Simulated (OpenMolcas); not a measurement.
**Run report: AlH₃O, single-point calculation**

AlH₃O, SMILES [OH][AlH2], computed with B2PLYP/STO-3G, RKS (OpenMolcas 26.06).

The geometry comes from this level: GFN2-xTB.

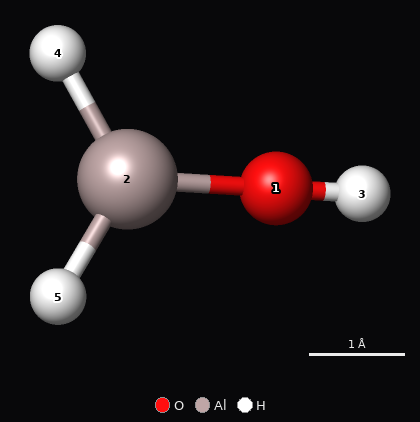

*The structure as given in the input (ball-and-stick view, seen at a tilt; atoms are numbered from 1 in the order of the input). Sticks mark near contacts.*

Bond lengths as drawn: Al–H 1.53 Å, Al–O 1.64 Å and H–O 0.95 Å.

**The input**
```
&GATEWAY
 BasLib=$CurrDir
 Coord=input.xyz
 Basis=STO-3G
 Group=NoSym

&SEWARD
 GridInput
 Grid=UltraFine
 End of Grid

&SCF
 KSDFT=B2PLYP_SCF
 Thresholds=1e-10 1e-07 1e-07 1e-05
 PrOrbitals=1 1

&MBPT2
 Frozen=6
```

**File input.xyz**
```
5

O      0.466850    -0.840530     0.530140
Al    -0.229260     0.411010    -0.259630
H      0.871080    -1.565960     0.987920
H     -1.146160     0.148040    -1.457320
H      0.037500     1.847440     0.198890
```

Machine: 1 thread of Intel Xeon (Sapphire Rapids), 64 GiB of memory available, shared host.

Launch command:
```bash
export MOLCAS_MEM=1860
pymolcas job.input > job.log
```

**What the program printed**
```
--- Start Module: gateway ---

                                              &GATEWAY

                       available to each process: 1.9 GB of memory, 1 thread

 Basis Set     1 Label: O.STO-3G
 Basis set is read from library:.
 basistype.tbl is not found

 Basis Set     2 Label: AL.STO-3G
 Basis set is read from library:.
 basistype.tbl is not found

 Basis Set     3 Label: H.STO-3G
 Basis set is read from library:.
 basistype.tbl is not found

++    Symmetry information:
      ---------------------

                    Character Table for C1

                             E
                    a        1  x, y, xy, Rz, z, xz, Ry, yz, Rx, I
--

++    Basis set information:
      ----------------------

      Basis set label: O.STO-3G.........

      Electronic valence basis set:
      ------------------
      Associated Effective Charge   8.000000 au
      Associated Actual Charge      8.000000 au
      Nuclear Model: Point charge

      Shell  nPrim  nBasis  Cartesian Spherical Contaminant
         s       6       2        X
         p       3       1        X

      Basis set label: AL.STO-3G.........

      Electronic valence basis set:
      ------------------
      Associated Effective Charge  13.000000 au
      Associated Actual Charge     13.000000 au
      Nuclear Model: Point charge

      Shell  nPrim  nBasis  Cartesian Spherical Contaminant
         s       9       3        X
         p       6       2        X

      Basis set label: H.STO-3G.........

      Electronic valence basis set:
      ------------------
      Associated Effective Charge   1.000000 au
      Associated Actual Charge      1.000000 au
      Nuclear Model: Point charge

      Shell  nPrim  nBasis  Cartesian Spherical Contaminant
         s       3       1        X
--

++    Molecular structure info:
      -------------------------

                    ************************************************
                    **** Cartesian Coordinates / bohr, angstrom ****
                    ************************************************

     Center  Label                x              y              z                     x              y              z
        1      O1               0.882219      -1.588372       1.001819              0.466850      -0.840530       0.530140
        2      AL2             -0.433239       0.776696      -0.490630             -0.229260       0.411010      -0.259630
        3      H3               1.646103      -2.959236       1.866898              0.871080      -1.565960       0.987920
        4      H4              -2.165928       0.279755      -2.753936             -1.146160       0.148040      -1.457320
        5      H5               0.070865       3.491156       0.375848              0.037500       1.847440       0.198890

                    ***************************************
                    *    InterNuclear Distances / bohr    *
                    ***************************************

               1 O1            2 AL2           3 H3            4 H4            5 H5
    1 O1       0.000000
    2 AL2      3.090530        0.000000
    3 H3       1.791968        4.882498        0.000000
    4 H4       5.185248        2.893392        6.809901        0.000000
    5 H5       5.181866        2.893647        6.805303        5.011176        0.000000

                    *******************************************
                    *    InterNuclear Distances / angstrom    *
                    *******************************************

               1 O1            2 AL2           3 H3            4 H4            5 H5
    1 O1       0.000000
    2 AL2      1.635438        0.000000
    3 H3       0.948268        2.583707        0.000000
    4 H4       2.743915        1.531117        3.603644        0.000000
    5 H5       2.742125        1.531252        3.601211        2.651800        0.000000

                    **************************************
                    *    Valence Bond Angles / degree    *
                    **************************************
                          Atom centers                 Phi
                      4 H4       2 AL2      5 H5       119.98
--

            Nuclear Potential Energy             53.34374416 au

--- Stop Module: gateway /rc=_RC_ALL_IS_WELL_ ---

--- Start Module: seward ---

                                              &SEWARD

                       available to each process: 1.9 GB of memory, 1 thread

               SEWARD will generate:
                  Multipole Moment integrals up to order  2
                  Kinetic Energy integrals
                  Nuclear Attraction integrals (point charge)
                  One-Electron Hamiltonian integrals
                  Velocity integrals
                  Orbital angular momentum around (  0.0428  -0.0789   0.0494 )
                  Velocity quadrupole around (  0.0428  -0.0789   0.0494 )
                  Two-Electron Repulsion integrals

                   Integrals are discarded if absolute value <: 1.00E-14
                   Integral cutoff threshold is set to       <: 1.00E-16

            Nuclear Potential Energy             53.34374416 au

      Basis set specifications :
      Symmetry species         a
      Basis functions           17

--- Stop Module: seward /rc=_RC_ALL_IS_WELL_ ---

--- Start Module: scf ---

                                                &SCF

                       available to each process: 1.9 GB of memory, 1 thread

 ###############################################################################
 ###     Minimized-density-differences option turned off!                    ###
 ###############################################################################
++    Input section:
      --------------

      Header of the integral files:

      Cartesian coordinates in angstrom:
      -----------------------------------------------------
      No.  Label        X            Y            Z
      -----------------------------------------------------
       1   O1         0.46685000  -0.84053000   0.53014000
       2   AL2       -0.22926000   0.41101000  -0.25963000
       3   H3         0.87108000  -1.56596000   0.98792000
       4   H4        -1.14616000   0.14804000  -1.45732000
       5   H5         0.03750000   1.84744000   0.19889000
      -----------------------------------------------------
      Nuclear repulsion energy =   53.34374416
--

++    Orbital specifications:
      -----------------------

      Symmetry species               1
                                     a
      Frozen orbitals                0
      Occupied orbitals             12
      Secondary orbitals             5
      Deleted orbitals               0
      Total number of orbitals      17
      Number of basis functions     17
--

      Molecular charge                           0.000

      Numerical integration parameters
      --------------------------------
      Radial quadrature type:                         MHL
      Size of radial grid:                            99
      Lebedev angular grid:                           41
      Angular grid pruned with the crowding factor:  1.00E+10
                                 and fading factor:  1.00E+01
      Screening threshold for integral computation:   1.00E-11
      Radial quadrature accuracy:                     1.00E-25
      Maximum batch size:                             128
      AO values are stored on disk
      The same grid will be used for all iterations.

      DFT functional specifications
      -----------------------------
      Using Libxc version: 6.2.2
      Please cite the following reference:
      S. Lehtola, C. Steigemann, M. J.T. Oliveira, and M. A.L. Marques.,  SoftwareX 7, 1–5 (2018) doi:10.1016/j.softx.2017.11.002

      * Becke 88
        - A. D. Becke.,  Phys. Rev. A 38, 3098 (1988) doi:10.1103/PhysRevA.38.3098
      * Lee, Yang & Parr
        - C. Lee, W. Yang, and R. G. Parr.,  Phys. Rev. B 37, 785 (1988) doi:10.1103/PhysRevB.37.785
        - B. Miehlich, A. Savin, H. Stoll, and H. Preuss.,  Chem. Phys. Lett. 157, 200 (1989) doi:10.1016/0009-2614(89)87234-3

++    Optimization specifications:
      ----------------------------

      SCF Algorithm: Conventional
      D(i)-D(i-1) density differences are used
      Number of density matrices in core                 5
      Maximum number of NDDO SCF iterations            400
      Maximum number of HF SCF iterations              400
      Threshold for SCF energy change             1.00E-10
      Threshold for density matrix                1.00E-07
      Threshold for Fock matrix                   1.00E-07
      Threshold for linear dependence             1.00E-09
      Threshold at which DIIS is turned on        1.50E-01
      Maximum depth in the DIIS procedure                5
      Maximum depth in the BFGS Hessian update          30
      Threshold at which QNR/C2DIIS is turned on  7.50E-02
      Threshold for Norm(delta) (QNR/C2DIIS)      1.00E-05
      All orbitals punched on: SCFORB
--

      Input vectors read from INPORB
      Orbital file label: *Guess orbitals

++ Convergence information
                                   B2PLYP_SCF iterations: Energy and convergence statistics

Iter     Tot. B2PLYP_SCF One-elec.       Two-elec.     Energy      Max Dij or  Max Fij      DNorm      TNorm      AccCon     Time
         Energy          Energy          Energy        Change      Delta Norm                                                in Sec.
   1  -314.969925305  -561.361817305   193.048147843   0.00E+00    6.80E-01*   1.65E-01*    7.06E+00   6.73E+01   None         0.
   2  -315.108352777  -559.551100441   191.099003507  -1.38E-01*   4.16E-01*   1.39E-01*    2.24E+00   6.72E+01   EDIIS        0.
   3  -315.163201307  -560.878532993   192.371587528  -5.48E-02*   1.15E-01*   5.85E-02*    1.28E+00   6.72E+01   EDIIS        0.
   4  -315.186445442  -560.160156073   191.629966473  -2.32E-02*   1.27E-02*   1.42E-02*    4.45E-01   6.72E+01   c2DIIS       0.
   5  -315.189230482  -560.366765952   191.833791313  -2.79E-03*   2.42E-03*   1.50E-03*    3.66E-02   6.72E+01   QNRc2DIIS    0.
   6  -315.189238995  -560.350469387   191.817486234  -8.51E-06*   1.27E-03*   7.33E-04*    1.40E-02   6.72E+01   QNRc2DIIS    0.
   7  -315.189241315  -560.355641467   191.822655995  -2.32E-06*   1.32E-04*   4.78E-05*    5.57E-03   6.72E+01   QNRc2DIIS    0.
   8  -315.189241332  -560.356593835   191.823608345  -1.76E-08*   1.46E-05*   7.05E-06*    6.13E-04   6.72E+01   QNRc2DIIS    0.
   9  -315.189241333  -560.356408687   191.823423197  -4.07E-10*   2.14E-06    6.91E-07*    7.61E-05   6.72E+01   QNRc2DIIS    0.
  10  -315.189241333  -560.356417514   191.823432023  -7.05E-12    1.53E-07    9.37E-08     1.14E-05   6.72E+01   QNRc2DIIS    0.

       Convergence after  10 Iterations
--

 *****************************************************************************************************************************
 *                                             SCF/KS-DFT Program, Final results                                             *
 *                                                       Final Results                                                       *
 *****************************************************************************************************************************

::    Total KS-DFT energy                            -315.1892413328
      One-electron energy                            -560.3564175138
      Two-electron energy                             191.8234320234
      Nuclear repulsion energy                         53.3437441576
      Kinetic energy (interpolated)                   310.6821283860
      Virial theorem                                    1.0145071523
      Total spin, S(S+1)                                0.0000000000
      Total spin, S                                     0.0000000000
      Max non-diagonal density matrix element           0.0000002516
      Max non-diagonal Fock matrix element              0.0000000139

      All orbitals with orbital energies smaller than  E(LUMO)+0.5 are printed

++    Molecular orbitals:
      -------------------

      Title: RKS-DFT orbitals

      Molecular orbitals for symmetry species 1: a

          Orbital            1         2         3         4         5         6         7         8         9        10
          Energy          -56.3879  -19.2949   -4.2541   -2.6364   -2.6327   -2.6311   -0.9707   -0.4828   -0.3420   -0.2772
          Occ. No.          2.0000    2.0000    2.0000    2.0000    2.0000    2.0000    2.0000    2.0000    2.0000    2.0000

          Orbital           11        12        13        14        15        16        17
          Energy           -0.2066   -0.1815    0.2660    0.3329    0.5050    0.6277    0.7213
          Occ. No.          2.0000    2.0000    0.0000    0.0000    0.0000    0.0000    0.0000

--

++    Molecular charges:
      ------------------

      Mulliken charges per centre and basis function type
      ---------------------------------------------------

                O1      AL2     H3      H4      H5
      1s       3.7022  4.9184  0.8014  1.2704  1.2705
      2px      1.7060  2.3100  0.0000  0.0000  0.0000
      2pz      1.6973  2.3957  0.0000  0.0000  0.0000
      2py      1.4644  2.4637  0.0000  0.0000  0.0000
      Total    8.5699 12.0878  0.8014  1.2704  1.2705

      N-E     -0.5699  0.9122  0.1986 -0.2704 -0.2705

      Total electronic charge=   24.000000

      Total            charge=   -0.000000
--

++    Molecular properties:
      ---------------------

      Charge (e):
                      =   -0.0000
      Dipole Moment (debye):
      Origin of the operator (angstrom)=    0.0227   -0.0418    0.0261
                   X=  4.4812E-01               Y= -8.1415E-01               Z=  5.0994E-01           Total=  1.0600E+00
      Quadrupole Moment (debye*angstrom):
      Origin of the operator (angstrom)=    0.0227   -0.0418    0.0261
                  XX= -1.5054E+01              XY= -8.2802E-01              XZ= -2.1212E+00              YY= -1.7308E+01
                  YZ= -1.3713E+00              ZZ= -1.6289E+01
      In traceless form (debye*angstrom)
                  XX=  1.7443E+00              XY= -1.2420E+00              XZ= -3.1818E+00              YY= -1.6365E+00
                  YZ= -2.0569E+00              ZZ= -1.0775E-01
--

--- Stop Module: scf /rc=_RC_ALL_IS_WELL_ ---
--- Module scf spent 2 seconds ---

--- Start Module: mbpt2 ---

                                               &MBPT2

                       available to each process: 1.9 GB of memory, 1 thread

 ###############################################################################
 ###    WARNING: MP2 implementation intended for RHF references only         ###
 ###############################################################################
MBPT2 WARNING: Reference function according to RunFile:KS-DFT
I'll assume you know what you're doing and continue

WARNING!
Default frozen orbitals as non valence orbitals is overwritten by user input.
Default values:   3

      Cartesian coordinates in angstrom:
      -----------------------------------------------------
      No.  Label        X            Y            Z
      -----------------------------------------------------
       1   O1         0.46685000  -0.84053000   0.53014000
       2   AL2       -0.22926000   0.41101000  -0.25963000
       3   H3         0.87108000  -1.56596000   0.98792000
       4   H4        -1.14616000   0.14804000  -1.45732000
       5   H5         0.03750000   1.84744000   0.19889000
      -----------------------------------------------------
      Nuclear repulsion energy =   53.34374416

      Contents of RUNFILE file:
      -------------------------

      Symmetry species                           1
                                                 a
      Number of basis functions                 17
      Frozen occupied orbitals                   6
      Active occupied orbitals                   6
      Active external orbitals                   5
      Deleted external orbitals                  0

      Reference numbers of frozen occupied orbitals according to the original input sequence
      symmetry species 1                        1  2  3  4  5  6

      Energies of the active occupied orbitals

      symmetry species 1                    -0.970680     -0.482761     -0.341963     -0.277232     -0.206601
                                            -0.181457

      Energies of the active external orbitals

      symmetry species 1                     0.265958      0.332933      0.505027      0.627653      0.721278

      ********************************************************************************************************
      *                                               Results                                                *
      ********************************************************************************************************

 Conventional algorithm used...

       SCF energy                           =     -315.1892413328 a.u.
       Second-order correlation energy      =       -0.0854220149 a.u.

       Total energy                         =     -315.2746633477 a.u.
       Reference weight ( Cref**2 )         =        0.95019

::    Total MBPT2 energy                             -315.2746633477

       Zeroth-order energy (E0)             =     -127.2518084915 a.u.

       Shanks-type energy S1(E)             =     -315.2747021917 a.u.

       Data processing and timing information:

       Section                                              time(sec)
                                                          CPU  Elapsed

      Input data processing                              0.04      0.03
      Transformation of integrals                        0.00      0.00
      MBPT2 calculations (BJAI)                          0.00      0.00
      Total MBPT2 calculations                           0.04      0.03

--- Stop Module: mbpt2 /rc=_RC_ALL_IS_WELL_ ---

.##################.
.# Happy landing! #.
.##################.

    Timing: Wall=3.18 User=2.45 System=0.68
```

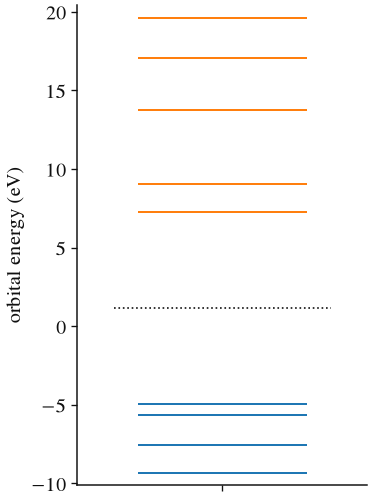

*Orbital energies near the frontier; the dotted line parts filled from empty levels, and levels within 0.02 eV of each other stand side by side.*

Highest filled −4.94 eV, lowest empty 7.24 eV, 12.18 eV apart.

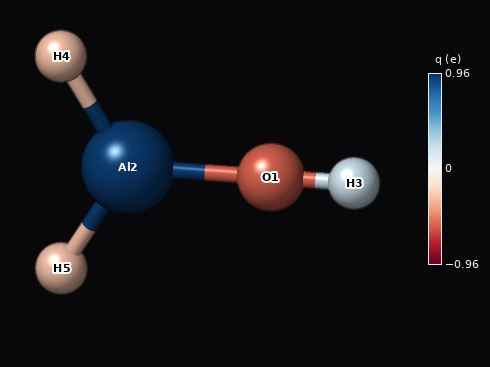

*Mulliken charges, as the colour of each atom (ball-and-stick view, seen at a tilt; atoms are numbered from 1 in the order of the input).*

By element: O −0.57, Al +0.91 and H −0.27 to +0.20 e.

**Key numbers**

| quantity | value |
| --- | --- |
| outcome | converged |
| total energy | −315.212305 hartree |
| SCF energy | −315.189241 hartree |
| correlation energy | −0.085422 hartree |
| basis functions | 17 |
| HOMO | −4.94 eV |
| LUMO | 7.24 eV |
| dipole moment | 1.06 debye |
| wall time | 3.6 s |
| peak memory | 0.37 GiB |

**Remarks**

Also noted for this run: the program prints the second-order term unscaled; the energy takes 0.27 of it.
